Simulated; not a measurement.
# CsGeCl3 (R3m): how G0W0 depends on its starting point

One-shot GW is not self-consistent; how far does the start matter for CsGeCl3 (R3m)?

Program: an electronic-structure code. Level of theory: G0W0 on several functionals, plane waves, PAW. Results are calculated unless marked as measured.

In doubt: masses and optical values from hybrid runs of this build are listed as unsure (step 4), which bears on the screening that GW takes from such a start.

### Step 1. Set-up

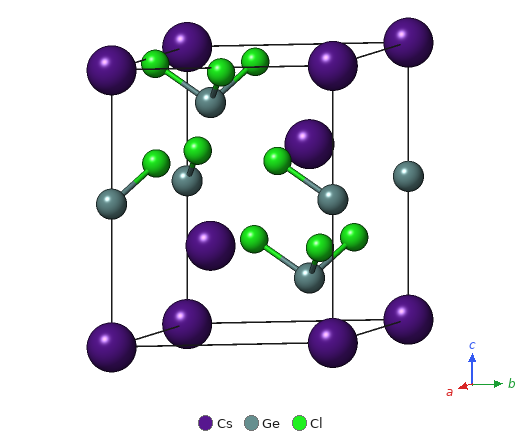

The starting structure, seen slightly off an axis (caesium purple, germanium teal, chlorine green). This picture shows the conventional cell, with its axes. Bonds to atoms that aren't drawn are left out. Some periodic images of atoms are drawn too.

The cell and positions are those that the Materials Project relaxed with its own functionals (PBE, PBE+U or r2SCAN), kept fixed. Spin-orbit coupling is left out unless a step names it. The default PAW set here is soft_2. Its files were made with PBE.

### Step 2. G0W0 on PBE

G0W0 replaces the xc potential by the self-energy, built once from these orbitals. Only a window of levels is corrected, while the sums run over the empty bands that the input names.

This step: G0W0 on PBE, plane waves, PAW.

Contents of input.yaml:

```yaml
crystal:
  lattice:
    - [3.8468163907, 2.2209604787, 3.1783005336]
    - [-3.8468163907, 2.2209604787, 3.1783005336]
    - [0.0, -4.4419209574, 3.1783005336]
  atoms:
    - { symbol: Cs, position: [0.99840335, 0.99840335, 0.99840335] }
    - { symbol: Ge, position: [0.51553315, 0.51553315, 0.51553315] }
    - { symbol: Cl, position: [0.49671267, 0.49671267, 0.94863817] }
    - { symbol: Cl, position: [0.49671267, 0.94863817, 0.49671267] }
    - { symbol: Cl, position: [0.94863817, 0.49671267, 0.49671267] }
kpoints:
  mp_grid: { grid: [4, 4, 4] }
hamiltonian:
  xc: pbe
scf:
  occupations: { method: fixed }
gw:
  n_empty_bands: 968
  ecut_chi: 190.0
  qp_bands: [v2, c2]
  qp_kpoints: band_edges
  screening: { model: contour_deformation }
```

Started as:

```sh
> dft run input.yaml --threads 3 --pin off --max-ram 64512MiB --backend cuda --events-out ev --progress --plain --runs-dir out --devices 1 --max-vram 24GiB  # rebuilt from the run's record
```

Numbers of over 12 decimals in the logs are rounded to 6 here.

The log of the run:

```text
GPUs: using 1 of 1 available (devices: 1).
Engine: dft, x86_64-unknown-linux-gnu
Pseudopotentials: kind: paw
Pseudopotential: Cs, paw, valence charge 9, recommended cutoff 420 eV (normal), Cs.paw
Pseudopotential: Ge, paw, valence charge 14, recommended cutoff 420 eV (normal), Ge.paw
Pseudopotential: Cl, paw, valence charge 7, recommended cutoff 420 eV (normal), Cl.paw
Functional definition: PBE
  parameter kappa = 0.804
  parameter beta = 0.066725
  exchange = pbe_x(kappa = kappa, mu = beta*pi^2/3)
  correlation = pbe_c(beta = beta)
device memory: the entry about to start is reckoned to put 1.1 GiB on a device that reports 71.5 GiB free (of which the cap on the GPU budget leaves the run 24.0 GiB)
GPU FFT provider: cuFFT
GPU libraries: cuBLAS 13.8.2, cuFFT 12.4.0, cuSOLVER 12.3.4
Crystal: 5 atoms, lattice volume = 162.925 Å³
Basis set: ecut = 420 eV, 3179 PW (Γ)
Bands: 27, of which v1, the nominal top of the filled ones, is band 22 counted from 1 (21 counted from 0)
Symmetry: 6 space group operations
Space group: R3m (ITA 160), of the structure as read, at distance tolerance 5.5e-5 Å
k-points: 13 of 64 (time reversal used)
Non-local potential: Cs, projectors of the file, l = 0: 3, l = 1: 2, l = 2: 2, l = 3: 2
Non-local potential: Ge, projectors of the file, l = 0: 2, l = 1: 2, l = 2: 3, l = 3: 1
Non-local potential: Cl, projectors of the file, l = 0: 2, l = 1: 2, l = 2: 2
PAW form: soft (Blöchl's): semilocal exchange-correlation on the pseudo side does not see the compensation charge
PAW one-centre angular grid: Cs, 194 points (default); XC on 64 Gauss nodes
PAW one-centre angular grid: Ge, 590 points (default); XC on 64 Gauss nodes
PAW one-centre angular grid: Cl, 110 points (default); XC on 64 Gauss nodes
Initial density: superposition of atomic densities (neutral atoms: chi_scale 0, normalization atom), corrected by the library's trained network
Initial wavefunctions: pseudopotential atomic-orbital guess
GPU buffer pool allocated for 64000 grid points (all kernels)
GPU transforms: local potential and band sums: pruned to the plane-wave sphere, on 40×40×40
Functional: x = pbe(κ = 0.804, μ = 0.219515), c = pbe(β = 0.066725)
SCF iter   1: F=—  HF=-13211.044367 eV  |F-HF|=—  |Δ(HF+E_count)|=         —  Δρ=8.82e-4  dr2=1.61e-3  ethr=1.77e-3  ⟨swp⟩=5.3  Hψ=1422  notcnv=0  defer=34
preconditioner: auto → Resta (q_TF=auto, 2.193 Å⁻¹)  ε∞=3.2  [insulator: Δε(μ)=2.110 eV  Ē_g=10.992 eV  n_scr=26 (ndim 8)  ℏωp=16.5 eV  f_vac=0.066  ε∞_Penn≈3.2]
SCF iter   2: F=—  HF=-13211.044269 eV  |F-HF|=—  |Δ(HF+E_count)|=   9.80e-5  Δρ=4.00e-4  dr2=2.09e-4  ethr=3.66e-6  ⟨swp⟩=3.2  Hψ=766  notcnv=0  defer=38
SCF iter   3: F=—  HF=-13211.044422 eV  |F-HF|=—  |Δ(HF+E_count)|=   1.53e-4  Δρ=1.33e-4  dr2=2.23e-5  ethr=4.75e-7  ⟨swp⟩=2.0  Hψ=549  notcnv=0  defer=38
SCF iter   4: F=—  HF=-13211.044459 eV  |F-HF|=—  |Δ(HF+E_count)|=   3.71e-5  Δρ=3.14e-5  dr2=1.85e-6  ethr=5.07e-8  ⟨swp⟩=2.0  Hψ=624  notcnv=0  defer=33
SCF iter   5: F=—  HF=-13211.044462 eV  |F-HF|=—  |Δ(HF+E_count)|=   2.71e-6  Δρ=1.14e-5  dr2=2.59e-7  ethr=4.20e-9  ⟨swp⟩=2.0  Hψ=624  notcnv=0  defer=37
SCF iter   6: F=-13211.044462 eV  HF=-13211.044462 eV  |F-HF|=3.43e-8  |Δ(HF+E_count)|=   4.06e-7  Δρ=3.65e-6  dr2=2.36e-8  ethr=2.27e-10  ⟨swp⟩=9.4  Hψ=1460  notcnv=0
SCF 1 converged in 6 iterations: F = -13211.044462 eV  dr2 = 2.36e-8
  greatest PAW one-centre occupation: 0.999 electrons in one spin orbital (limit 2), on the Ge atom at site 1 (counted from 0), in its partial waves of l = 2
device memory: the entry about to start is reckoned to put 1.2 GiB (of the 1.3 GiB reckoned in all, the device holds 0.1 GiB already) on a device that reports 71.4 GiB free (of which the cap on the GPU budget leaves the run 23.9 GiB)
NSCF: frozen V_eff on 13 k-points, pencils in batches of 32, up to order 108
the band table was solved once the SCF had ended and its energy, with any forces and stress, was formed, with the checks that follow a solve (1625 applications of the Hamiltonian). They found nothing against the state; the energy, forces and stress were not computed again (output.eigenvalues in the input reference)
device memory: the entry about to start is reckoned to put 11.1 GiB on a device that reports 71.5 GiB free (of which the cap on the GPU budget leaves the run 24.0 GiB)
NSCF: frozen V_eff on 13 k-points
G₀W₀ screening: q 1/13
[... further progress lines ...]
device memory: the entry about to start is reckoned to put 0.6 GiB on a device that reports 66.6 GiB free (of which the cap on the GPU budget leaves the run 24.0 GiB)
NSCF: frozen V_eff on 1 k-points
device memory: the entry about to start is reckoned to put 0.6 GiB on a device that reports 66.5 GiB free (of which the cap on the GPU budget leaves the run 24.0 GiB)
NSCF: frozen V_eff on 1 k-points
device memory: the entry about to start is reckoned to put 0.6 GiB on a device that reports 66.4 GiB free (of which the cap on the GPU budget leaves the run 24.0 GiB)
NSCF: frozen V_eff on 1 k-points
SCF converged after 6 iterations
Free energy (F): -13211.044462 eV
Harris-Foulkes:  -13211.044462 eV  (|F-HF|=3.43e-8)
Internal energy: -13211.044462 eV  (E = F + TS)
E sigma→0 (E₀):  -13211.044462 eV
Fermi energy:    3.794029 eV
--- Per-component energies (eV) ---
  E_band       = -332.111575
  E_kinetic    = 734.725707
  E_local      = -4205.349598  (includes V_loc(G=0)·N_el)
  E_nonlocal   = 529.070318
  E_hartree    = 1739.551856
  E_xc         = -571.437891
  E_vxc        = -556.888109  (∫ρ·V_xc dr)
  E_paw        = -9058.189753  (= ΣΔE_a)
  E_vpaw       = -312.771133  (= ΣTr[D̂ρ^β])
  E_aug_tail   = 0.000586  (compensation charges beyond the density's cutoff)
  E_ewald      = -2379.415687
  E_smearing   = -0.000000  (= −TS)
  E_closure    = -0.000000  (closes the sum)
  Σ components = -13211.044462   (vs F -13211.044462, Δ=0.00e0)
--- Band table (eV; the first three rows and the last of 13) ---
  k-point 0: bands = [... 18 lower, 1.1262, 1.2266, 1.2266, 1.4335, 7.3752, 8.1260, 8.1260, 8.7596, ... 1 higher]
  k-point 1: bands = [... 18 lower, 1.0499, 1.1152, 1.1863, 1.6920, 7.8568, 8.1525, 8.5123, 8.6132, ... 1 higher]
  k-point 2: bands = [... 18 lower, 0.9986, 1.1019, 1.1234, 2.2043, 6.7022, 8.6095, 9.0014, 9.0695, ... 1 higher]
  k-point 12: bands = [... 18 lower, 1.4860, 1.4860, 1.5475, 3.7940, 5.8986, 5.8986, 5.9308, 9.1730, ... 1 higher]
--- G₀W₀: contour deformation, 7 samples at zero and on the imaginary axis and 2 off it, 64 q-points, 968 empty bands' worth ---
  eigenvalues of the whole cell's RPA ε∞ on this k-mesh (on a slab, of 1 + 4πα/V) = 3.6956, 3.8179, 3.8179; static W/v taken at q = 0 is 0.264795
  bands read: the sum over 990 bands ends inside a degenerate multiplet in 1 slot, whose members it reads at an even weight; the widest, k=0: bands 990 to 991 (counted from 1) at 1/2 each
  gw.qp_kpoints: band_edges: 6 of 13 stored k-points solved, in 1 pass; an edge of the gap read off the rows below is read off those points alone
    valence top: of the k-points left out ik 4 came nearest to being solved in a further pass, in band 22 (counted from 1, as in the quasiparticle table): it holds the edge there only if its correction is more favourable than any solved in that band by at least 1.284 eV; those differ by 0.317 eV
    conduction bottom: of the k-points left out ik 4 came nearest to being solved in a further pass, in band 23 (counted from 1, as in the quasiparticle table): it holds the edge there only if its correction is more favourable than any solved in that band by at least 0.466 eV; those differ by 0.200 eV
    ik  band        ε_KS         Σx   Σc(E_QP)       V_xc       Z   E_QP_lin       E_QP  E_QP is
     0    21      1.2266   -20.8286     2.8725   -16.5183  0.7430    -0.2725    -0.2112  root
     0    22      1.4335   -20.1553     2.6011   -16.2180  0.7400     0.0401     0.0973  root
     0    23      7.3752    -4.1007    -3.4391    -7.8690  0.8310     7.7061     7.7044  root
     0    24      8.1260    -3.6941    -3.3724    -7.5459  0.8319     8.6090     8.6054  root
     6    21      1.5104   -21.0242     2.8988   -16.6714  0.7440    -0.0050     0.0565  root
     6    22      3.0438   -18.8305     1.1414   -16.6140  0.7637     1.9454     1.9686  root
     6    23      6.2732    -8.4932    -3.7116   -12.7337  0.7884     6.8070     6.8021  root
     6    24      6.3520    -8.3873    -3.7189   -12.6165  0.7844     6.8668     6.8622  root
     8    21      1.3917   -20.8525     2.9367   -16.4506  0.7430    -0.1372    -0.0734  root
     8    22      2.7407   -18.3668     1.2013   -16.0897  0.7618     1.6400     1.6648  root
     8    23      6.2952    -8.4521    -3.6988   -12.6644  0.7866     6.8132     6.8086  root
     8    24      7.4040    -8.6812    -3.9832   -13.2212  0.7724     7.9679     7.9607  root
    10    21      1.5189   -21.0470     2.8998   -16.6931  0.7440     0.0035     0.0648  root
    10    22      3.2776   -18.3990     0.9437   -16.4141  0.7667     2.2161     2.2364  root
    10    23      6.0884    -8.3940    -3.6519   -12.5562  0.7906     6.6031     6.5987  root
    10    24      6.1242    -8.1477    -3.6390   -12.2716  0.7881     6.6130     6.6091  root
    11    21      1.3836   -20.8423     2.9407   -16.4361  0.7428    -0.1459    -0.0818  root
    11    22      2.7712   -18.4676     1.2104   -16.1798  0.7618     1.6690     1.6938  root
    11    23      6.2980    -8.4582    -3.6985   -12.6709  0.7866     6.8167     6.8121  root
    11    24      7.4403    -8.8519    -3.9899   -13.4113  0.7724     8.0173     8.0098  root
    12    21      1.5475   -21.0914     2.8980   -16.7392  0.7442     0.0322     0.0933  root
    12    22      3.7940   -18.3348     0.7225   -16.5928  0.7703     2.7571     2.7746  root
    12    23      5.8986    -7.8371    -3.5749   -11.8750  0.7918     6.3650     6.3616  root
    12    24      5.8986    -7.8371    -3.5749   -11.8750  0.7918     6.3650     6.3616  root
```

The job ended after 45 s (1 × NVIDIA H100 80GB HBM3 (shared by 3 runs) with 3 threads of AMD EPYC 7R13 (Zen 3), shared host; peak memory 4 GiB).

In the SCF lines HF is the Harris–Foulkes energy and dr2 the Hartree energy of the density residual, in eV; the loop may stop once dr2 is under the threshold and the program's other checks hold. Hψ counts applications of the Hamiltonian.

This step gave:

* bands summed: 990
* RPA ε∞ on this mesh (eigenvalues): 3.696, 3.818, 3.818
* plane waves in the screening matrix: 961
* q-points in the mesh: 64
* G0W0 gap on the mesh: 3.587 eV
* k of the valence top: -0.5, -0.5, -0.5
* k of the conduction bottom: -0.5, -0.5, -0.5
* starting gap on the mesh: 2.105 eV
* Z at the valence top: 0.7703
* Z at the conduction bottom: 0.7918
* least direct G0W0 gap on the computed points: 3.587 eV

The gap on the mesh goes from 2.10 eV to 3.59 eV, a correction of +1.48 eV. Between the two edge states, bare exchange in place of the xc potential would open the gap by 5.78 eV, and correlation takes back 4.30 eV.

### Step 3. G0W0 on r2SCAN

One-shot GW remembers its start. Another functional's orbitals and levels show by how much.

This step: G0W0 on r2SCAN, plane waves, PAW.

input.yaml: that of step 2 with these lines changed.

```diff
@@ -14,3 +14,3 @@
 hamiltonian:
-  xc: pbe
+  xc: r2scan
 scf:
```

The log of the run:

```text
GPUs: using 1 of 1 available (devices: 1).
[...]
GPU FFT provider: cuFFT
GPU libraries: cuBLAS 13.8.2, cuFFT 12.4.0, cuSOLVER 12.3.4
Crystal: 5 atoms, lattice volume = 162.925 Å³
Basis set: ecut = 500 eV, 4103 PW (Γ), exchange–correlation on 160×160×160 points (64 copies of the dense FFT grid, shifted against one another)
Bands: 27, of which v1, the nominal top of the filled ones, is band 22 counted from 1 (21 counted from 0)
[... 1 set-up line as in the run before ...]
[...]
k-points: 13 of 64 (time reversal used)
[...]
GPU buffer pool allocated for 64000 grid points (all kernels)
[...]
SCF iter   1: F=—  HF=-13247.028852 eV  |F-HF|=—  |Δ(HF+E_count)|=         —  Δρ=4.63e-3  dr2=2.60e-2  dr2_τ=1.08e-2  ethr=1.77e-3  ⟨swp⟩=5.1  Hψ=1430  notcnv=0  defer=32
[...]
SCF iter   7: F=-13247.053462 eV  HF=-13247.053462 eV  |F-HF|=4.80e-9  |Δ(HF+E_count)|=   1.26e-7  Δρ=1.85e-6  dr2=6.26e-9  dr2_τ=4.49e-10  ethr=2.27e-10  ⟨swp⟩=10.8  Hψ=1510  notcnv=0
SCF 1 converged in 7 iterations: F = -13247.053462 eV  dr2 = 6.26e-9
[...]
NSCF: frozen V_eff on 13 k-points, pencils in batches of 32, up to order 108
[...]
NSCF: frozen V_eff on 13 k-points
G₀W₀ screening: q 1/13
[... further progress lines ...]
[...]
SCF converged after 7 iterations
Free energy (F): -13247.053462 eV
[...]
Internal energy: -13247.053462 eV  (E = F + TS)
E sigma→0 (E₀):  -13247.053462 eV
Fermi energy:    3.576340 eV
[...]
--- Band table (eV; the first three rows and the last of 13) ---
  k-point 0: bands = [... 18 lower, 0.7047, 0.8096, 0.8096, 1.0689, 7.6472, 8.2439, 8.2439, 8.9610, ... 1 higher]
  k-point 1: bands = [... 18 lower, 0.6362, 0.6958, 0.7695, 1.3644, 8.0737, 8.3507, 8.6426, 8.7570, ... 1 higher]
  k-point 2: bands = [... 18 lower, 0.5842, 0.6839, 0.7072, 1.9209, 6.8048, 8.8549, 9.1474, 9.2571, ... 1 higher]
  k-point 12: bands = [... 18 lower, 1.0765, 1.0765, 1.1370, 3.5763, 5.9843, 5.9843, 6.0698, 9.5392, ... 1 higher]
[...]
0    21      0.8096   -20.8272     2.6719   -16.8872  0.7607    -0.4955    -0.4584  root
     0    22      1.0689   -20.0613     2.3856   -16.4987  0.7571    -0.1429    -0.1082  root
     0    23      7.6472    -4.0127    -3.3111    -7.5404  0.8431     7.8644     7.8638  root
     0    24      8.2439    -3.6555    -3.2360    -7.3800  0.8449     8.7356     8.7324  root
     4    21      0.9179   -20.7177     2.7305   -16.6895  0.7603    -0.4188    -0.3797  root
     4    22      2.2461   -18.8072     1.3146   -16.5033  0.7739     1.2390     1.2569  root
     4    23      6.5988    -8.5274    -3.6892   -12.8097  0.7981     7.1973     7.1919  root
     4    24      7.8475    -8.9574    -4.0055   -13.5849  0.7833     8.4776     8.4695  root
[...]
12    21      1.1370   -21.0731     2.6970   -17.0906  0.7616    -0.1855    -0.1485  root
    12    22      3.5763   -18.3002     0.6771   -16.7126  0.7852     2.6547     2.6659  root
    12    23      5.9843    -7.7831    -3.5046   -11.8194  0.8053     6.5199     6.5160  root
    12    24      5.9843    -7.7831    -3.5046   -11.8194  0.8053     6.5199     6.5160  root
```

It took 54 s on 1 × NVIDIA H100 80GB HBM3 (shared by 3 runs) with 3 threads; peak memory 4.5 GiB.

Numbers from this step:

```yaml
bands_summed: 990
rpa_eps_infinity_on_this_mesh_eigenvalues: 3.324, 3.446, 3.446
plane_waves_in_the_screening_matrix: 961
q_points_in_the_mesh: 64
g0w0_gap_on_the_mesh: 3.850 eV
k_of_the_valence_top: -0.5, -0.5, -0.5
k_of_the_conduction_bottom: -0.5, -0.5, -0.5
starting_gap_on_the_mesh: 2.408 eV
z_at_the_valence_top: 0.7852
z_at_the_conduction_bottom: 0.8053
least_direct_g0w0_gap_on_the_computed_points: 3.850 eV
```

Against the run with 4×4×4 mesh, 968 empty bands, screening to 190 eV on PBE, the gap moves by +0.26 eV, while the start moved by +0.30 eV.

### Step 4. G0W0 on HSE06

This step: G0W0 on HSE06, plane waves, PAW.

input.yaml: that of step 3 with these lines changed.

```diff
@@ -14,3 +14,3 @@
 hamiltonian:
-  xc: r2scan
+  xc: hse06
 scf:
```

The log of the run:

```text
GPUs: using 1 of 1 available (devices: 1).
[...]
davidson cushion auto → on  (no smearing: the cushion is to keep the highest requested band from converging to the state above it; pin scf.eigensolver.cushion to override)
[...]
GPU FFT provider: cuFFT
GPU libraries: cuBLAS 13.8.2, cuFFT 12.4.0, cuSOLVER 12.3.4
Crystal: 5 atoms, lattice volume = 162.925 Å³
Basis set: ecut = 420 eV, 3179 PW (Γ)
[...]
6    23      6.6321    -8.1715    -3.5272   -12.1042  0.8194     7.0396     7.0377  root
     6    24      6.7012    -8.0340    -3.5299   -11.9566  0.8158     7.0957     7.0939  root
[...]
12    21      0.5701   -21.0920     2.4344   -17.7150  0.7806    -0.3872    -0.3725  root
    12    22      3.3608   -18.3054     0.5889   -16.8908  0.8035     2.5280     2.5351  root
    12    23      6.2127    -7.4972    -3.4047   -11.2679  0.8222     6.5802     6.5787  root
    12    24      6.2127    -7.4972    -3.4047   -11.2679  0.8222     6.5802     6.5787  root
[key lines of the parts left out:]
Free energy (F): -13218.828375 eV
Fermi energy:    3.360809 eV
```

Run time: 2.3 min. Hardware: 1 × NVIDIA H100 80GB HBM3 (shared by 3 runs) with 3 threads; peak memory 4.1 GiB.

This step gave:

* bands summed: 990
* RPA ε∞ on this mesh (eigenvalues): 3.032, 3.132, 3.132
* plane waves in the screening matrix: 961
* G0W0 gap on the mesh: 4.044 eV
* k of the valence top: -0.5, -0.5, -0.5
* k of the conduction bottom: -0.5, -0.5, -0.5
* starting gap on the mesh: 2.852 eV
* least direct G0W0 gap on the computed points: 4.044 eV

Against the run with 4×4×4 mesh, 968 empty bands, screening to 190 eV on r2SCAN, the gap moves by +0.19 eV, while the start moved by +0.44 eV.

### Step 5. The starts together

All on the 4×4×4 mesh with 968 empty bands and screening to 190 eV. Times are wall times on 1 × NVIDIA H100 80GB HBM3 (shared by 3 runs) with 3 threads of AMD EPYC 7R13 (Zen 3), shared host, good to a factor of about two.

| start | starting gap (eV) | shift (eV) | G0W0 gap (eV) | RPA ε∞ (harmonic mean) | Z (valence, conduction) | time |
| --- | --- | --- | --- | --- | --- | --- |
| PBE | 2.10 | +1.48 | 3.59 | 3.78 | 0.77, 0.79 | 45 s |
| r2SCAN | 2.41 | +1.44 | 3.85 | 3.40 | 0.79, 0.81 | 54 s |
| HSE06 | 2.85 | +1.19 | 4.04 | 3.10 | 0.80, 0.82 | 2.3 min |

How the two edges are built up, in eV (the quasiparticle level is the starting level plus Σx plus Σc less Vxc):

| run | edge | start | Σx | Σc | Vxc | Z | QP |
| --- | --- | --- | --- | --- | --- | --- | --- |
| PBE | valence top | 3.79 | -18.33 | 0.72 | -16.59 | 0.77 | 2.77 |
| PBE | conduction bottom | 5.90 | -7.84 | -3.57 | -11.88 | 0.79 | 6.36 |
| r2SCAN | valence top | 3.58 | -18.30 | 0.68 | -16.71 | 0.79 | 2.67 |
| r2SCAN | conduction bottom | 5.98 | -7.78 | -3.50 | -11.82 | 0.81 | 6.52 |
| HSE06 | valence top | 3.36 | -18.31 | 0.59 | -16.89 | 0.80 | 2.54 |
| HSE06 | conduction bottom | 6.21 | -7.50 | -3.40 | -11.27 | 0.82 | 6.58 |

For a hybrid start, Vxc holds its share of exact exchange.

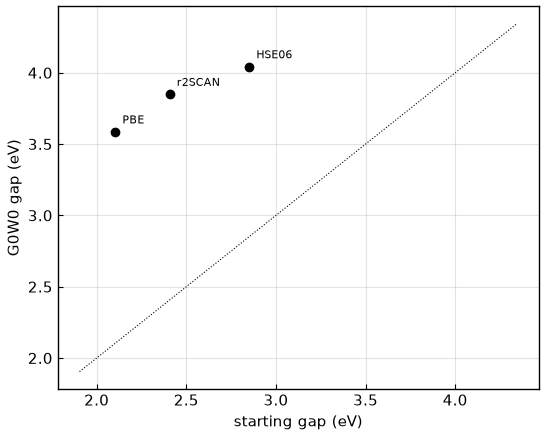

G0W0 gap against starting gap; on the dotted line the correction would vanish.

### Step 6. What came out

```json
{
 "G0W0@PBE": "3.59 eV (start 2.10 eV)",
 "G0W0@r2SCAN": "3.85 eV (start 2.41 eV)",
 "G0W0@HSE06": "4.04 eV (start 2.85 eV)",
 "known limits": "not at the basis limit; no spin-orbit coupling"
}
```

In words: The starting gaps span 0.75 eV and the G0W0 gaps 0.46 eV. Between PBE and HSE06, 0.46 eV of the 0.75 eV survives, 61 %. HSE06 screens less than PBE (ε∞ 3.10 against 3.78). Of the 0.46 eV by which its G0W0 gap is higher, the correlation part gives +0.30 eV, and exchange with the one-particle terms, which follow the orbitals, +0.15 eV. The smallest correction, +1.19 eV, is on HSE06, the start nearest to reproducing itself. Bands and cutoff are finite, so the gap is not at the basis limit. The miss can reach some tenths of an eV and take either sign; the mesh is an error of its own. The many-body steps are scalar-relativistic: spin-orbit coupling is not in them.

[Paths, hosts, dates, memory and timing lines, banners, echoed tables and standing remarks are left out of the program output.]

[Logs are printed without paths, hosts, clocks, repeated set-up lines and the standing remarks that a program may print on its own settings, such as how far it seeks lower states.]

[Runs of the session that timed out or met a known fault of the program may be left out.]

[Cells called generated may have been cut or substituted from an entry of the Crystallography Open Database or the Materials Project.]

[Hosts, paths, dates, database ids (printed as entryN), source tags and the programs' standing remarks are cut or masked in the printed files.]
